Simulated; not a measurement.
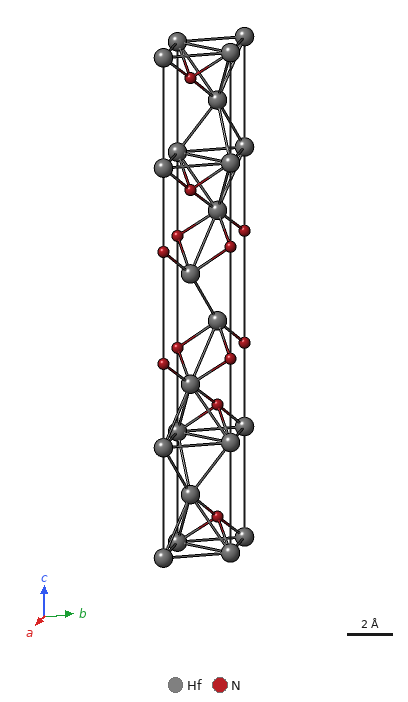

**Figure 1.** The structure (ball-and-stick view of the cell 3 times as large as that of the calculation, set on its symmetry axes, seen slightly off an axis). An atom can appear more than once, as a periodic image. Near neighbours in the periodic cell (some may lie outside the picture): Hf has 12 Hf at 3.12 to 3.21 Å and 3 N at 2.29 Å; Hf has 12 Hf at 3.20 to 3.21 Å and 6 N at 2.24 Å; N has 6 Hf at 2.24 to 2.29 Å.

## Run report: Hf₃N₂, single-point calculation

- system: Hf₃N₂ (R-3m, 5 atoms in the cell)
- method: DFT r2SCAN, scalar-relativistic, plane waves, PAW, no spin polarisation

The structure derives from a Materials Project entry. It belongs to a series of runs on one base structure; here: mixing beta: 0.8. Figures and captions count atoms from 1; the log counts them from 0 in places.

### What the program printed
```
basis.fft_grid_basis auto: the FFT boxes are laid along the combinations [[1, 0, -1], [0, 1, -1], [0, 0, 1]] of the cell's own vectors, 3.199, 3.199 and 7.972 Å long. The dense box has 24×24×60 points. Along the cell's own vectors, as sized, it would have 60×60×60, 6.25 times as many. Of the 12 symmetry operations that the crystal satisfies within crystal.symmetry.tolerance (time reversal apart; of a slab, those that keep its plane) the dense box along the cell's own vectors carries 12, and the one as laid loses 8 of those. basis.fft_grid_basis: typed keeps the cell's own vectors: state it where this run's energies or levels are differenced outside the engine with another run's, or held beside a run that keeps those vectors.
Engine: dft, x86_64-unknown-linux-gnu
Pseudopotentials: kind: paw
Pseudopotential: Hf, paw, valence charge 26, recommended cutoff 500 eV (meta_gga), Hf.paw
Pseudopotential: N, paw, valence charge 5, recommended cutoff 500 eV (meta_gga), N.paw
Functional definition: r2SCAN
  parameter k0 = 0.174
  parameter k1 = 0.065
  parameter a1 = 4.9479
  exchange = r2scan_x(k0 = k0, k1 = k1, a1 = a1)
  correlation = r2scan_c
Crystal: 5 atoms, lattice volume = 68.721 Å³
Basis set: ecut = 500 eV, 1733 PW (Γ), FFT grids on a1−a3, a2−a3, a3, exchange–correlation on 96×96×240 points (64 copies of the dense FFT grid, shifted against one another)
Bands: 53, of which v1, the nominal top of the filled ones, is band 44 counted from 1 (43 counted from 0)
Symmetry: 12 space group operations
Space group: R-3m (ITA 166), of the structure as read, at distance tolerance 4.1e-5 Å
k-points: 189 of 1728
Non-local potential: Hf, projectors of the file, l = 0: 3, l = 1: 2, l = 2: 2, l = 3: 3
Non-local potential: N, projectors of the file, l = 0: 2, l = 1: 2, l = 2: 1
PAW form: soft (Blöchl's): semilocal exchange-correlation on the pseudo side does not see the compensation charge
PAW frozen core: Hf, regenerated for the run's functional (the file was generated under x = pbe(κ = 0.804, μ = 0.2195149727645171), c = pbe(β = 0.06672455060314922))
PAW frozen core: N, regenerated for the run's functional (the file was generated under x = pbe(κ = 0.804, μ = 0.2195149727645171), c = pbe(β = 0.06672455060314922))
PAW one-centre angular grid: Hf, 974 points (default); XC on 160 Gauss nodes
PAW one-centre angular grid: N, 302 points (default); XC on 160 Gauss nodes
Initial density: superposition of atomic densities (neutral atoms: chi_scale 0, normalization atom)
Initial wavefunctions: pseudopotential atomic-orbital guess
Functional: x = r2scan, c = r2scan; τ floored in thin density (d = 2e-4 eV/Å³)
SCF iter   1: F=-47969.681114 eV  HF=-47979.626720 eV  |F-HF|=9.95e0  |Δ(HF+E_count)|=         —  Δρ=1.22e-1  dr2=1.33e1  dr2_τ=1.47e0  ethr=3.10e-3  ⟨swp⟩=4.3  Hψ=29393  notcnv=0  defer=46
preconditioner: auto → Kerker (q_TF=auto, 2.843 Å⁻¹)  [metal: Δε(μ)=0.027 eV  Ē_g=18.227 eV  σ=0.100 eV  W_gap=0.15  n_scr=30 (ndim 8)  ℏωp=40.6 eV  f_vac=0.000  D(μ)=1.20/eV (n_scr^D=4)]
SCF iter   2: F=-47976.320597 eV  HF=-47976.834495 eV  |F-HF|=5.14e-1  |Δ(HF+E_count)|=    2.79e0  Δρ=5.27e-2  dr2=1.19e0  dr2_τ=7.20e-1  ethr=3.10e-3  ⟨swp⟩=3.2  Hψ=20388  notcnv=0  defer=667
SCF iter   3: F=-47976.674105 eV  HF=-47976.859258 eV  |F-HF|=1.85e-1  |Δ(HF+E_count)|=   2.48e-2  Δρ=1.94e-2  dr2=3.49e-1  dr2_τ=7.72e-3  ethr=1.35e-3  ⟨swp⟩=2.1  Hψ=19404  notcnv=0  defer=654
SCF iter   4: F=-47976.714925 eV  HF=-47976.927379 eV  |F-HF|=2.12e-1  |Δ(HF+E_count)|=   6.81e-2  Δρ=9.81e-3  dr2=5.08e-2  dr2_τ=1.13e-2  ethr=3.96e-4  ⟨swp⟩=2.6  Hψ=19624  notcnv=0  defer=654
SCF iter   5: F=-47976.840259 eV  HF=-47976.853359 eV  |F-HF|=1.31e-2  |Δ(HF+E_count)|=   7.40e-2  Δρ=3.10e-3  dr2=1.81e-2  dr2_τ=4.23e-4  ethr=5.77e-5  ⟨swp⟩=2.1  Hψ=19348  notcnv=0  defer=654
SCF iter   6: F=-47976.850052 eV  HF=-47976.852459 eV  |F-HF|=2.41e-3  |Δ(HF+E_count)|=   9.00e-4  Δρ=1.13e-3  dr2=3.33e-3  dr2_τ=8.39e-5  ethr=2.05e-5  ⟨swp⟩=2.0  Hψ=11802  notcnv=0  defer=654
SCF iter   7: F=-47976.851633 eV  HF=-47976.852393 eV  |F-HF|=7.60e-4  |Δ(HF+E_count)|=   6.65e-5  Δρ=5.27e-4  dr2=4.20e-4  dr2_τ=1.46e-5  ethr=3.78e-6  ⟨swp⟩=2.0  Hψ=18100  notcnv=0  defer=654
SCF iter   8: F=-47976.852102 eV  HF=-47976.852238 eV  |F-HF|=1.35e-4  |Δ(HF+E_count)|=   1.55e-4  Δρ=4.49e-4  dr2=1.56e-4  dr2_τ=7.60e-6  ethr=4.77e-7  ⟨swp⟩=2.0  Hψ=18246  notcnv=0  defer=654
SCF iter   9: F=-47976.852185 eV  HF=-47976.852191 eV  |F-HF|=5.98e-6  |Δ(HF+E_count)|=   4.66e-5  Δρ=9.00e-5  dr2=9.74e-6  dr2_τ=5.50e-7  ethr=1.78e-7  ⟨swp⟩=2.0  Hψ=17633  notcnv=0  defer=654
SCF iter  10: F=-47976.852195 eV  HF=-47976.852195 eV  |F-HF|=1.32e-8  |Δ(HF+E_count)|=   3.95e-6  Δρ=2.94e-5  dr2=6.64e-7  dr2_τ=2.06e-8  ethr=1.11e-8  ⟨swp⟩=2.0  Hψ=18334  notcnv=0  defer=654
SCF iter  11: F=-47976.852195 eV  HF=-47976.852195 eV  |F-HF|=3.23e-8  |Δ(HF+E_count)|=   1.65e-7  Δρ=1.06e-5  dr2=1.10e-7  dr2_τ=6.99e-9  ethr=7.55e-10  ⟨swp⟩=2.0  Hψ=17676  notcnv=0  defer=654
SCF iter  12: F=-47976.852195 eV  HF=-47976.852195 eV  |F-HF|=3.64e-10  |Δ(HF+E_count)|=   1.00e-8  Δρ=2.45e-6  dr2=4.89e-9  dr2_τ=1.72e-10  ethr=1.14e-10  ⟨swp⟩=10.7  Hψ=43777  notcnv=0
SCF 1 converged in 12 iterations: F = -47976.852195 eV  dr2 = 4.89e-9
  greatest PAW one-centre occupation: 0.998 electrons in one spin orbital (limit 2), on the Hf atom at site 2 (counted from 0), in its partial waves of l = 3
```

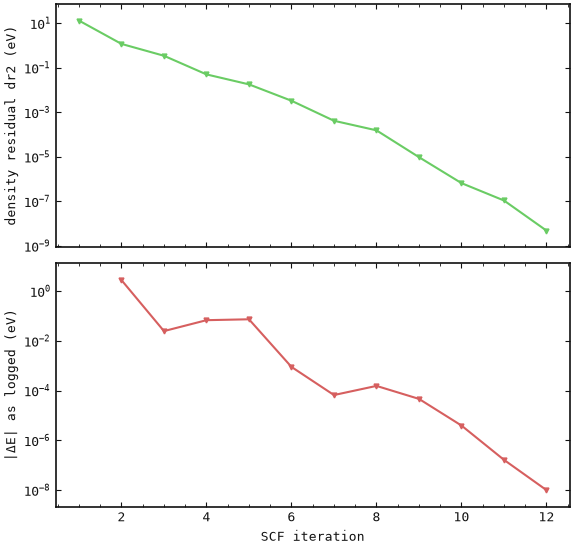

**Figure 2.** Convergence of the self-consistent field: density residual dr2 and size of the energy change against the SCF iteration. The residual falls at every step.

```
SCF converged after 12 iterations
Free energy (F): -47976.852195 eV
Harris-Foulkes:  -47976.852195 eV  (|F-HF|=3.64e-10)
Internal energy: -47976.846312 eV  (E = F + TS)
E sigma→0 (E₀):  -47976.849254 eV
Entropy (-TS):   -0.005883 eV (-1.177 meV/atom)
Fermi energy:    22.042001 eV
--- Per-component energies (eV) ---
  E_band       = 323.258642
  E_kinetic    = 1538.514685
  E_local      = -14656.158256  (includes V_loc(G=0)·N_el)
  E_nonlocal   = -3654.881547
  E_hartree    = 6936.259850
  E_xc         = -972.958605
  E_vxc        = -1053.331869  (∫ρ·V_xc dr)
  E_paw        = -21114.398579  (= ΣΔE_a)
  E_vpaw       = 4223.922631  (= ΣTr[D̂ρ^β])
  E_aug_tail   = 0.000032  (compensation charges beyond the density's cutoff)
  E_vtau       = 52.672305  (kinetic-family band-sum trace: ∫τ·v_τ [+ j·A + Jᵃ·Aᵃ] dr)
  E_ewald      = -16054.129329
  E_core_change = 0.905436  (= ΣΔE_core)
  E_smearing   = -0.005883  (= −TS)
  E_closure    = -0.000000  (closes the sum)
  Σ components = -47976.852195   (vs F -47976.852195, Δ=0.00e0)
--- Forces (eV/Å), atoms counted from 1 ---
  atom   1  Hf     0.00000000     0.00000000     0.13088290
  atom   2  Hf     0.00000000    -0.00000000    -0.13088290
  atom   3  Hf    -0.00000000     0.00000000     0.00000000
  atom   4  N      0.00000000     0.00000000     0.04112381
  atom   5  N      0.00000000    -0.00000000    -0.04112381
  max |Σ_I F_I| component: 4.63e-18 eV/Å
--- Stress (GPa, compression-positive) ---
        2.140427       0.000000      -0.000000
        0.000000       2.140427      -0.000000
       -0.000000      -0.000000       1.700025
  P = ⅓ Tr σ = 1.9936 GPa (19.936 kbar)
--- Band table (eV; the first three rows and the last of 189) ---
  k-point 0: bands = ["-42.5082", "-41.5156", "-41.4763", "-10.8319", "-10.3260", "-10.3260", "-9.9046", "-9.3579", "-9.2758", "-9.2758", "-9.2074", "-9.2074", "4.3140", "5.7607", "9.1027", "9.1027", "9.1051", "9.1558", "9.1622", "9.1622", "9.1860", "10.0786", "10.0885", "10.0885", "10.0971", "10.0971", "10.0973", "10.1026", "10.1049", "10.1351", "10.1351", "10.1437", "10.1437", "10.1757", "10.1777", "13.7902", "16.3427", "16.3427", "16.6242", "18.2214", "18.2214", "18.6814", "22.2087", "22.7125", "22.9429", "22.9429", "24.0636", "24.0636", "24.2618", "24.2618", "24.9177", "26.0748", "26.5243"]
  k-point 1: bands = ["-42.5054", "-41.5124", "-41.4742", "-10.8189", "-10.3835", "-10.3368", "-9.8828", "-9.3819", "-9.2975", "-9.2875", "-9.2523", "-9.2149", "4.4201", "5.7368", "9.1047", "9.1058", "9.1083", "9.1564", "9.1596", "9.1616", "9.1810", "10.0827", "10.0858", "10.0906", "10.0956", "10.0995", "10.0999", "10.1059", "10.1109", "10.1328", "10.1340", "10.1424", "10.1433", "10.1716", "10.1734", "13.9791", "16.0136", "16.3979", "16.9877", "17.5451", "18.1234", "19.0886", "21.5738", "22.7275", "23.1007", "23.1380", "23.9023", "23.9337", "24.7131", "24.8269", "25.1528", "25.8648", "26.5483"]
  k-point 2: bands = ["-42.4977", "-41.5034", "-41.4687", "-10.7831", "-10.5299", "-10.3663", "-9.8323", "-9.4733", "-9.3811", "-9.3198", "-9.3189", "-9.2357", "4.7036", "5.6704", "9.1118", "9.1143", "9.1177", "9.1493", "9.1593", "9.1612", "9.1684", "10.0821", "10.0934", "10.0957", "10.0966", "10.1062", "10.1065", "10.1117", "10.1210", "10.1291", "10.1315", "10.1393", "10.1404", "10.1607", "10.1635", "14.4897", "15.7207", "16.5229", "16.5411", "17.3484", "17.8951", "19.4409", "20.7915", "22.1180", "23.5576", "23.6370", "24.1862", "24.2072", "24.4969", "25.5901", "25.7473", "26.3370", "26.6437"]
  k-point 188: bands = ["-42.5082", "-41.5161", "-41.4758", "-10.8610", "-10.3261", "-10.3261", "-9.7770", "-9.4589", "-9.2750", "-9.2750", "-9.2082", "-9.2082", "4.3836", "5.6757", "9.1027", "9.1027", "9.1033", "9.1495", "9.1622", "9.1622", "9.1860", "10.0663", "10.0838", "10.0931", "10.0931", "10.0932", "10.0932", "10.0963", "10.1368", "10.1368", "10.1376", "10.1412", "10.1412", "10.1757", "10.1777", "14.1227", "15.7861", "16.3829", "16.3829", "18.1293", "18.1293", "20.0980", "20.9897", "22.6291", "22.6291", "23.6426", "23.6565", "24.8993", "24.8993", "25.1925", "25.1925", "25.9463", "25.9463"]
```

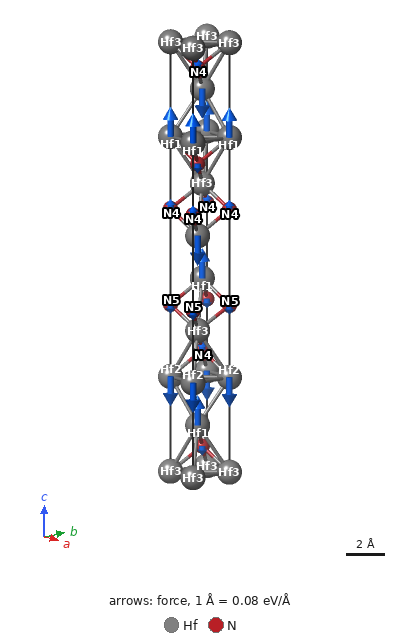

**Figure 3.** Forces on the atoms as blue arrows (ball-and-stick view of the cell 3 times as large as that of the calculation, set on its symmetry axes, seen slightly off an axis; atoms are numbered from 1 in the order of the input). The largest act on Hf1, Hf2 (0.13 eV/Å); N4, N5 (0.04 eV/Å). The geometry is not a stationary point of this energy.

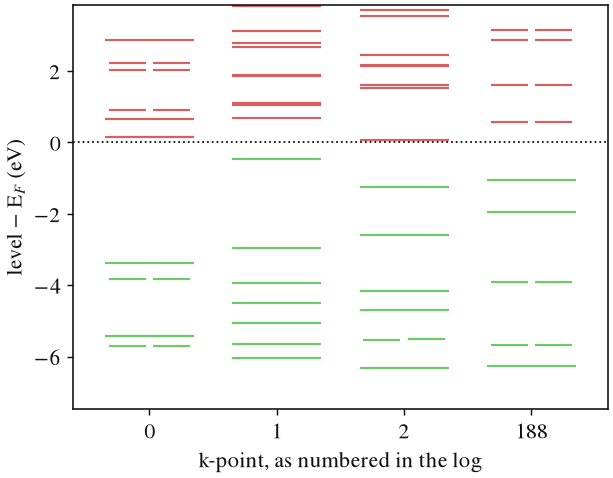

**Figure 4.** Kohn–Sham levels near the Fermi level (dotted) at the few k-points that the log prints; levels within 0.02 eV of each other stand side by side. The system is metallic on the full mesh.

This output came from the following input.

### Input
```yaml
crystal:
  lattice:
    - [1.5994260774, 0.9234290764, 7.7548432223]
    - [-1.5994260774, 0.9234290764, 7.7548432223]
    - [0.0, -1.8468581527, 7.7548432223]
  atoms:
    - { symbol: Hf, position: [0.77941866, 0.77941866, 0.77941866] }
    - { symbol: Hf, position: [0.22058134, 0.22058134, 0.22058134] }
    - { symbol: Hf, position: [0.0, 0.0, 0.0] }
    - { symbol: "N", position: [0.61191553, 0.61191553, 0.61191553] }
    - { symbol: "N", position: [0.38808447, 0.38808447, 0.38808447] }
basis:
  ecutwfc: 500
kpoints:
  mp_grid: { grid: [12, 12, 12] }
hamiltonian:
  xc: r2scan
scf:
  occupations: { method: gaussian, width: 0.1 }
  mixing: { beta: 0.8 }
  max_iter: 120
  lower_state_search: "off"
  initial_density: { chi_scale: 0, normalization: atom }
output:
  forces: true
  stress: true
  eigenvalues: true
```

Command:
```bash
dft run input.yaml --threads 1 --pin off --max-ram 2560MiB --backend cpu --events-out ev --progress --plain --runs-dir out
```

### Key numbers

| quantity | value |
| --- | --- |
| outcome | converged |
| space group (tolerance 0.01 Å) | R-3m (166) |
| electrons treated | 88 |
| free energy | −47976.8522 eV |
| Fermi energy | 22.042 eV |
| gap on the k-point mesh | none (metallic) |
| pressure | 1.99 GPa |
| largest force (length of the vector) | 0.131 eV/Å |
| hardware | 1 thread of Oxide Virtual Turin-like (Zen 5), 32 GiB of memory available, shared host |
| wall time | 64 s |
| peak memory | 0.95 GiB |

Spin–orbit coupling is left out, which matters for Hf.
